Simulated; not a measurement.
# AlN (F-43m): Bi_Al, q = −1, part 2 of 2

One charge state (−1) of a substitutional impurity in AlN (F-43m), run in a cell of 54 host atoms with 1 Al taken out and 1 Bi put in.

Plane-wave PAW DFT, r2SCAN; relaxation and single points of a defect supercell at fixed charge in a uniform background.

So far: Starting point; Relaxation, r2SCAN.

### 2. Relaxation, r2SCAN (continued)

Level of this step: plane-wave PAW DFT, r2SCAN; relaxation of all atoms of a defect supercell at fixed charge in a uniform background; PAW set soft_1.

The steps of the relaxation (22 of 27):

| step | energy less that of the first step (eV) | largest force component (eV/Å) |
| --- | --- | --- |
| 1 | 0.0000 | 7.1804 |
| 2 | -5.2647 | 3.0777 |
| 3 | -6.9860 | 1.5871 |
| 5 | -7.2896 | 0.1906 |
| 6 | -7.2989 | 0.0839 |
| 7 | -7.3018 | 0.0389 |
| 8 | -7.3023 | 0.0793 |
| 10 | -7.2944 | 0.1675 |
| 11 | -7.3033 | 0.0448 |
| 12 | -7.3033 | 0.0251 |
| 13 | -7.3026 | 0.0874 |
| 15 | -7.3019 | 0.0828 |
| 16 | -7.3038 | 0.0329 |
| 17 | -7.3037 | 0.0553 |
| 18 | -7.3041 | 0.0227 |
| 20 | -7.3066 | 0.1290 |
| 21 | -7.3107 | 0.1114 |
| 22 | -7.3470 | 0.2217 |
| 23 | -7.1814 | 1.2157 |
| 25 | -7.3732 | 0.1015 |
| 26 | -7.3749 | 0.0617 |
| 27 | -7.3761 | 0.0106 |

Relaxation steps 10, 11, 13, 15, 17, 23 were tried and not accepted.

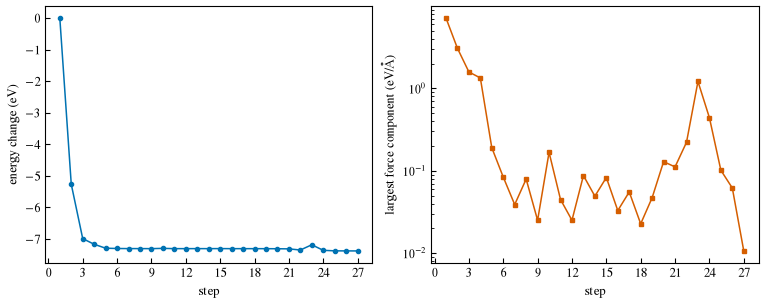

Energy and largest force along the relaxation.

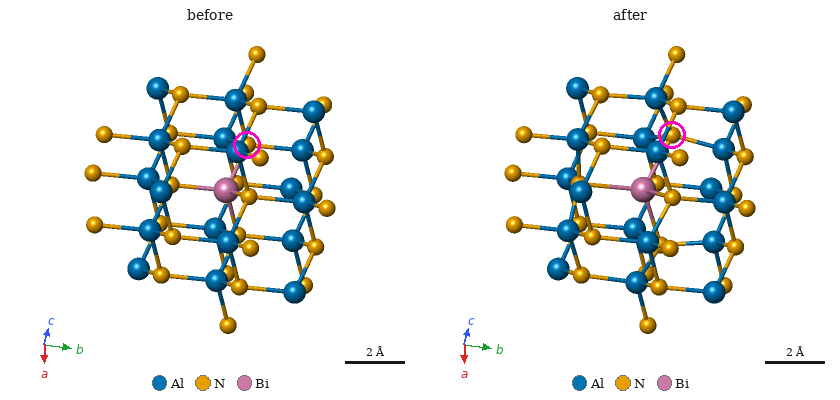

Before and after: the atoms that start within 5 Å of the centre. N18, which moves most, is ringed if it is among them.

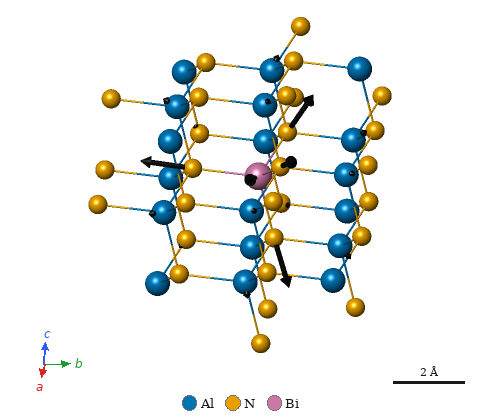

Displacements in the relaxation from the typed sites near the centre, exaggerated, the mean shift taken out; the longest in the cell stands for 0.40 Å.

The atoms that moved most (Å, from the sites as typed, ahead of the random displacement, the mean shift of all atoms taken out):

| atom | dx | dy | dz | length |
| --- | --- | --- | --- | --- |
| N18 | 0.267 | -0.208 | -0.208 | 0.397 |
| N30 | -0.208 | 0.266 | -0.208 | 0.397 |
| N34 | -0.208 | -0.208 | 0.265 | 0.396 |
| N36 | 0.180 | 0.180 | 0.180 | 0.311 |
| Bi35 | -0.125 | -0.125 | -0.125 | 0.217 |
| Al13 | 0.053 | -0.008 | -0.033 | 0.063 |
| Al25 | -0.007 | 0.053 | -0.033 | 0.063 |
| Al5 | 0.052 | -0.033 | -0.008 | 0.062 |

The largest force component ends at 0.0106 eV/Å, within the tolerance of 0.02 eV/Å. The energy fell by 7.38 eV, counted from the randomly displaced start.

Neighbours of Bi35 at the end:

| atom | distance (Å) |
| --- | --- |
| N34 | 2.227 |
| N18 | 2.228 |
| N30 | 2.228 |
| N36 | 2.420 |
| Al17 | 2.924 |
| Al29 | 2.925 |
| Al33 | 2.926 |
| Al21 | 3.157 |
| Al51 | 3.158 |
| Al5 | 3.158 |
| Al47 | 3.158 |
| Al25 | 3.158 |
| Al13 | 3.158 |

### 3. Single point

Defect states can disperse in a cell of this size, so the energy is taken again at a 2×2×2 shifted mesh, on the relaxed structure. This run also reports how far each state near the gap is spread, and the spin density at the nuclei.

The sampling is now a 2×2×2 shifted mesh.

Contents of qm1_M1.point/input.yaml:

```yaml
crystal:
  checkpoint: "../qm1_M1.relax.run"
  host: checkpoint
total_charge: -1
basis:
  ecutwfc: 500
  xc_grid: 2
hamiltonian:
  xc: r2scan
  pseudopotentials: { kind: paw, paw: { folder: soft_1 } }
kpoints:
  mp_grid: { grid: [2, 2, 2], shift: [0.5, 0.5, 0.5] }
magnetization:
  spin_polarized: true
  initial_magnetization: 1
  spin_locking: { lock_magnetization: hard }
scf:
  occupations: { method: fermi_dirac, width: 0.01 }
  max_iter: 60
output:
  forces: true
  eigenvalues: true
  charged_corrections:
    epsilon: 4.64
    static_epsilon: 8.51
    defect_position: [0.333333, 0.666667, 0.666667]
  eigenstates: { localisation: true }
  populations: true
  efg: {}
  band_densities: [{ bands: [v1, v1] }, { bands: [c1, c1] }]
  write_density: true
  write_potential: true
  volumetric_format: npy
checkpoint:
  read: "../qm1_M1.relax.run"
  write: "../qm1_M1.point.run"
  compress: false
  write_wavefunctions: false
  write_every: 100000
```

Command:

```sh
$ dft run input.yaml --threads 4 --pin off --max-ram 7536MiB --backend cpu --events-out ev --progress --plain --runs-dir out
```

Numbers of over 12 decimals in the logs are rounded to 6 here.

The program printed:

```text
[...]
crystal.checkpoint: the structure is that of <dir>, a `relax` run, at its step 27: its result, under r2scan at a charge of -1 e; 54 atoms read, 0 with a starting moment; crystal.structure_sha256 for this input is
Bi: output.efg is read without spin–orbit coupling, which moves field gradients at and beside such atoms by some per cent and up to a factor of two; PAW files take it under magnetization.noncollinear and magnetization.spin_orbit
[...]
Crystal: 54 atoms, lattice volume = 563.102 Å³
Basis set: ecut = 500 eV, 14331 PW (Γ), exchange–correlation on 144×144×144 points (8 copies of the dense FFT grid, shifted against one another)
Bands: 169, of which v1, the nominal top of the filled ones, is band 115 counted from 1 (114 counted from 0)
Symmetry: 1 space group operations
[...]
k-points: 4 of 8 (time reversal used)
[...]
Stability of the state it starts from, as read at its close in the collinear treatment: not read, because the mixer in use, unlike msr1, does not test its closes by its own steps (another_mixer); its run was given moments
Starting moments: Σ|m| = 1 μB on 54 of 54 sites; this step starts from the density that it was given
[...]
SCF iter  11: F=-36921.031132 eV  HF=-36921.031132 eV  |F-HF|=1.45e-9  |Δ(HF+E_count)|=   7.65e-9  Δρ=6.20e-7 (↑6.20e-7 ↓6.03e-7)  dr2=4.94e-9  dr2_τ=6.70e-11  dr2_m=1.86e-10  M=1.000 μB ∫|m|=1.130 μB  ethr=1.33e-11  ⟨swp⟩=6.5  Hψ=5905  notcnv=0
SCF 1 converged in 11 iterations: F = -36921.031132 eV  dr2 = 4.94e-9
[...]
this state was not tested for a lower state beside it, because the mixer in use, unlike msr1, does not test its closes by its own steps (another_mixer; see scf.mixing.algorithm and scf.lower_state_search)
SCF converged after 11 iterations
Magnetization: 1.0000 μB (115.0000 up, 114.0000 down)
Absolute magnetization: 1.1345 μB (∫|ρ↑−ρ↓|, with the PAW one-centre terms)
[...]
Per-site moments (μB) at R_I (Å): [(0.000523744, 0.780599), (0.000709045, 0.779260), (0.00113995, 0.772966), [... 51 left out ...]
Free energy (F): -36921.031132 eV
[...]
Internal energy: -36921.031132 eV  (E = F + TS)
E sigma→0 (E₀):  -36921.031132 eV
Fermi energy:    11.030099 (↑ 11.182300, ↓ 10.717685) eV
[...]
--- Forces (eV/Å), atoms counted from 1 ---
  atom   1  Al     0.04915160     0.03628497     0.03608050
  atom   2  N     -0.03057592    -0.01711057    -0.01429073
  [... 14 atoms left out ...]
  atom  17  Al     0.08988823    -0.07883046    -0.07930174
  atom  18  N     -0.10070697    -0.00893342    -0.02425944
  [... 4 atoms left out ...]
  atom  23  Al     0.06500480    -0.02997739     0.06208971
  [... 5 atoms left out ...]
  atom  29  Al    -0.08019699     0.08976068    -0.08081712
  atom  30  N     -0.00834929    -0.09827253    -0.02117352
  [... 2 atoms left out ...]
  atom  33  Al    -0.07246619    -0.07265979     0.08399095
  atom  34  N     -0.01742235    -0.01407621    -0.08787848
  atom  35  Bi     0.24117069     0.24254767     0.23112644
  atom  36  N     -0.15236549    -0.14950341    -0.14995131
  [... 16 atoms left out ...]
  atom  53  Al    -0.02980965     0.06267828     0.06056862
  [... 1 atom left out ...]
  max |Σ_I F_I| component: 1.55e-2 eV/Å
--- PAW observables at the nuclei: V_zz in 10²¹ V/m², potentials from the cell's mean, atoms counted from 1 ---
  [... 32 lines on atoms farther from the defect left out ...]
  atom  17  Al V_zz =    -1.032800   η = 0.2419   by run symmetry: allowed
            electrostatic potential = -1231.689234 V   contact ρ = 10108.110385 e/Å³   contact ρ_s (e/Å³): all electrons -0.007259, valence -0.006676
  atom  18  N  V_zz =    -0.568098   η = 0.3678   by run symmetry: allowed
[...]
atom  23  Al V_zz =    +1.159338   η = 0.9693   by run symmetry: allowed
[...]
atom  29  Al V_zz =    -1.033498   η = 0.2468   by run symmetry: allowed
[...]
atom  30  N  V_zz =    -0.568520   η = 0.3718   by run symmetry: allowed
[...]
atom  33  Al V_zz =    -1.031293   η = 0.2587   by run symmetry: allowed
[...]
atom  34  N  V_zz =    -0.564500   η = 0.3720   by run symmetry: allowed
[...]
atom  35  Bi V_zz =   -49.798764   η = 0.0026   by run symmetry: allowed
[...]
atom  36  N  V_zz =    -0.419747   η = 0.0072   by run symmetry: allowed
[...]
atom  53  Al V_zz =    +1.157825   η = 0.9675   by run symmetry: allowed
[...]
--- Charged-cell corrections in eV (Makov–Payne, q = -1.000 e, ε = 4.640 of the electrons, 8.510 with the ions) ---
[...]
E_corr1          = +0.542727  (monopole, q²α_M/2εL)
  F Makov-Payne    = n/a  (the rows are of the electrons' constant alone; dft place-levels tells what screens the charge)
[...]
--- Band table (eV; the first three rows and the last of 8) ---
[...]
[... further k-points left out ...]
--- Löwdin populations: 54 sites ---
  site symbol       q [e]    m [muB]
     0     Al      1.8985     0.0049
     1      N      6.0529     0.0014
  [... 14 atoms left out ...]
    16     Al      1.9481     0.0466
    17      N      6.0638     0.0090
  [... 4 atoms left out ...]
    22     Al      1.9120     0.0008
  [... 5 atoms left out ...]
    28     Al      1.9480     0.0465
    29      N      6.0639     0.0090
  [... 2 atoms left out ...]
    32     Al      1.9476     0.0463
    33      N      6.0638     0.0091
    34     Bi     13.8932     0.2642
    35      N      6.0620     0.2380
  [... 16 atoms left out ...]
    52     Al      1.9119     0.0008
  [... 1 atom left out ...]
  spilling = 0.008292 (of n_electrons = 229.000000)
--- Band densities, each state counted as filled ---
  window                                       electrons  max residual (eV)  cut levels
  bands: [v1, v1]                    1.000000 + 1.000000             2.9e-4           0
  bands: [c1, c1]                    1.000000 + 1.000000             2.5e-4           1
```

The job ended after 2.2 min (4 threads of Arm Neoverse V1, shared host; peak memory 3.1 GiB; 8.4 min of CPU time).

Reading the cycles: dr2 is the Hartree energy of the density residual (eV), the measure of convergence; HF is the Harris–Foulkes estimate of the energy, which meets the free energy F at convergence.

Under r2SCAN at a 2×2×2 shifted mesh the largest force component on this structure is 0.24 eV/Å, so it isn't at rest in these settings.

States next to the filling edge at the first k-point, on the run's own zero (eigenstates.tsv). The participation number counts the atoms that a state is spread over, of 54; bands count from 0.

| spin | band | energy (eV) | occupation | participation | largest share on | share |
| --- | --- | --- | --- | --- | --- | --- |
| down | 108 | 6.991 | 1.00 | 29.0 | N32 | 0.08 |
| down | 109 | 6.992 | 1.00 | 28.8 | N36 | 0.07 |
| down | 110 | 7.144 | 1.00 | 7.8 | N36 | 0.30 |
| down | 111 | 7.322 | 1.00 | 14.7 | N34 | 0.15 |
| down | 112 | 7.324 | 1.00 | 14.7 | N42 | 0.13 |
| down | 113 | 9.690 | 1.00 | 7.0 | N18 | 0.18 |
| down | 114 | 11.599 | 0.00 | 12.7 | Bi35 | 0.20 |
| down | 115 | 12.201 | 0.00 | 33.8 | Bi35 | 0.10 |
| down | 116 | 12.202 | 0.00 | 33.9 | Bi35 | 0.10 |
| down | 117 | 12.394 | 0.00 | 47.5 | Al37 | 0.04 |
| down | 118 | 12.771 | 0.00 | 35.4 | Bi35 | 0.09 |
| up | 109 | 6.969 | 1.00 | 31.1 | N32 | 0.07 |
| up | 110 | 6.970 | 1.00 | 31.0 | N24 | 0.06 |
| up | 111 | 7.295 | 1.00 | 14.7 | N34 | 0.14 |
| up | 112 | 7.297 | 1.00 | 14.6 | N42 | 0.14 |
| up | 113 | 9.499 | 1.00 | 7.0 | N18 | 0.19 |
| up | 114 | 10.744 | 1.00 | 9.1 | Bi35 | 0.24 |
| up | 115 | 12.114 | 0.00 | 28.2 | Bi35 | 0.12 |
| up | 116 | 12.115 | 0.00 | 28.3 | Bi35 | 0.12 |
| up | 117 | 12.341 | 0.00 | 45.6 | Al37 | 0.04 |
| up | 118 | 12.704 | 0.00 | 37.6 | Bi35 | 0.08 |
| up | 119 | 12.705 | 0.00 | 37.6 | Bi35 | 0.08 |

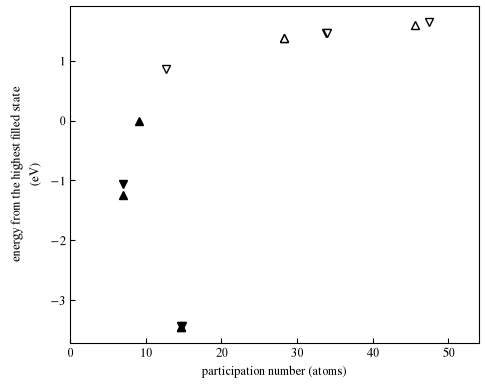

States next to the filling edge at the first k-point: energy against spread. Filled marks are occupied, open marks empty; triangles up and down are the spins.

Under r2SCAN at the first k-point of a 2×2×2 shifted mesh, the highest filled state is spin up, spread over 9 of 54 atoms, and the lowest empty one, 0.85 eV above it, is spin down, spread over 13 of 54 atoms.

Valence electrons by atom (Löwdin), nearest atoms first, with the excess over far atoms of the same element, which can also hold differences between inequivalent host sites (the log counts sites from 0):

| atom | distance from the centre (Å) | electrons | excess |
| --- | --- | --- | --- |
| Bi35 | 0.22 | 13.893 | - |
| N36 | 2.20 | 6.062 | 0.002 |
| N34 | 2.28 | 6.064 | 0.004 |
| N30 | 2.29 | 6.064 | 0.004 |
| N18 | 2.30 | 6.064 | 0.004 |
| Al33 | 3.10 | 1.948 | 0.050 |
| Al29 | 3.10 | 1.948 | 0.050 |
| Al53 | 3.11 | 1.912 | 0.014 |

The largest moments in the atoms' spheres: N36 0.18, Bi35 0.05, N12 0.01, N16 0.01, N28 0.01, N34 0.01 μB.

Isotropic hyperfine couplings from the contact spin densities (Fermi contact term with core polarisation, no dipolar part), the largest:

| atom | isotope | distance from the centre (Å) | contact spin density (e/Å³) | A (MHz) |
| --- | --- | --- | --- | --- |
| Bi35 | 209Bi | 0.22 | -2.85 | -308.6 |
| N36 | 14N | 2.20 | 1.21 | 57.7 |
| N12 | 14N | 3.65 | 0.240 | 11.5 |
| N16 | 14N | 3.65 | 0.239 | 11.4 |
| N28 | 14N | 3.65 | 0.239 | 11.4 |
| Al23 | 27Al | 3.12 | -0.0461 | -8.0 |
| Al31 | 27Al | 3.12 | -0.0461 | -8.0 |
| Al53 | 27Al | 3.11 | -0.0460 | -7.9 |
| Al11 | 27Al | 5.34 | 0.0305 | 5.3 |
| Al15 | 27Al | 5.34 | 0.0303 | 5.2 |

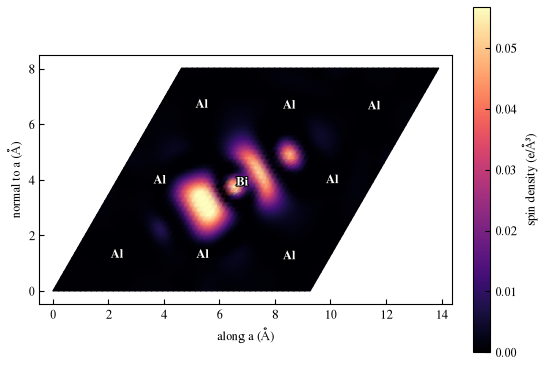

Spin density in the ac plane at fractional y = 0.667, through the centre, with atoms of Al and Bi within 0.45 Å of it.

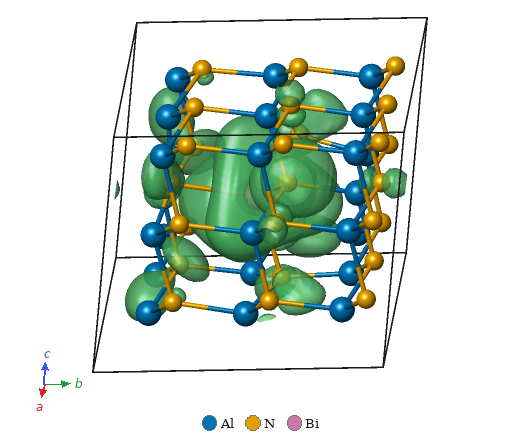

Surface of spin density = 0.0049 e/Å³, which holds about 70 % of the integral of its size.

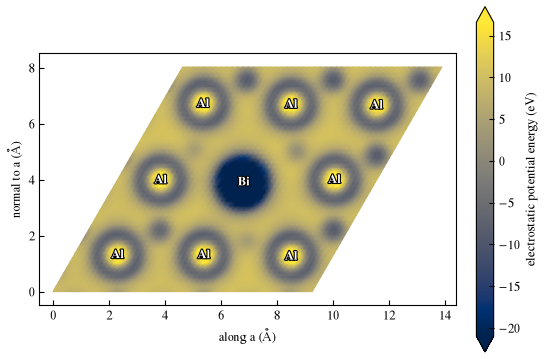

Electrostatic potential energy in the ac plane at fractional y = 0.667, through the centre, with atoms of Al and Bi within 0.45 Å of it. With pseudopotentials it is smooth inside the atoms' cores, unlike the true potential.

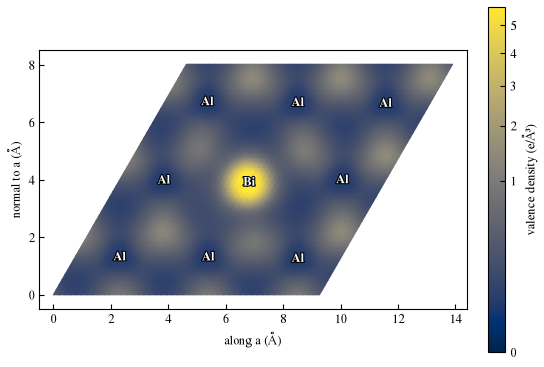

Valence density in the ac plane at fractional y = 0.667, through the centre, with atoms of Al and Bi within 0.45 Å of it. It is the smooth field of the valence electrons, not physical close to the nuclei. The colour scale is stretched toward low values.

From the caveats of place-levels on the r2SCAN run of this state at a 2×2×2 shifted mesh, each cut to its opening words:

- charge −1 (1 μB): its alignment with the host at atomic sites is doubtful: the mean over the far sites moves by +0.3667 eV from their farther parts to their nearer, more than [...]
- charge −1 (1 μB): flagged: stability check not made

### 4. Results

| Property | Result |
| --- | --- |
| charge | −1 |
| total moment | 1.00 μB, locked in the input |
| energy gained in the first finished relaxation of this state as set up | 7.38 eV, from the randomly displaced start |
| largest displacement from the ideal sites | 0.40 Å |
| neighbours of Bi35 | N 2.23, N 2.23, N 2.23, N 2.42, Al 2.92, Al 2.92, Al 2.93 Å |
| move of Bi35 off its site | 0.22 Å |
| highest filled state at the first k-point | spin up, spread over 9 of 54 atoms |
| lowest empty state at the first k-point | 0.85 eV above it, spin down, spread over 13 of 54 atoms |

What this shows: At charge −1 the cell relaxes by 7.38 eV from its start (a figure that depends in part on that start) in its first finished relaxation; after the last one (r2SCAN) atoms stand up to 0.40 Å from the ideal sites; at the first k-point the highest filled state is spread over 9 of 54 atoms and the lowest empty one lies 0.85 eV above it. place-levels (r2SCAN) holds charge −1 at 1 μB, and puts (0/−1) at 4.25 eV above the valence top, with a gap of 3.92 eV. The energy fell by 7.376 eV from the randomly displaced start; against the sites as typed, N18 ends farthest off, by 0.40 Å, once the mean shift is taken out. Against a neutral run at the same places, place-levels reads the difference in charge as narrow (1.08 Å where it is widest against the cell, wide from 1.31 Å); the carrier so read can be that of either run. What this leaves open: r2SCAN makes the gap too small and tends to spread out bound carriers; spin–orbit coupling, which can matter with heavy atoms, is left out; force components of up to 0.24 eV/Å remain in a run at the final settings.

[Logs are printed without paths, hosts, clocks, repeated set-up lines and the standing remarks that a program may print on its own settings, such as how far it seeks lower states.]

[Hosts, paths, dates, database ids (printed as entryN), source tags and the programs' standing remarks are cut or masked in the printed files.]

[A defect's name tells the site on which it was built; relaxed atoms can leave that site.]

[For some hosts the program warned that the k-mesh of the response run may be too coarse for force constants and the static dielectric constant; such warnings are not shown here.]
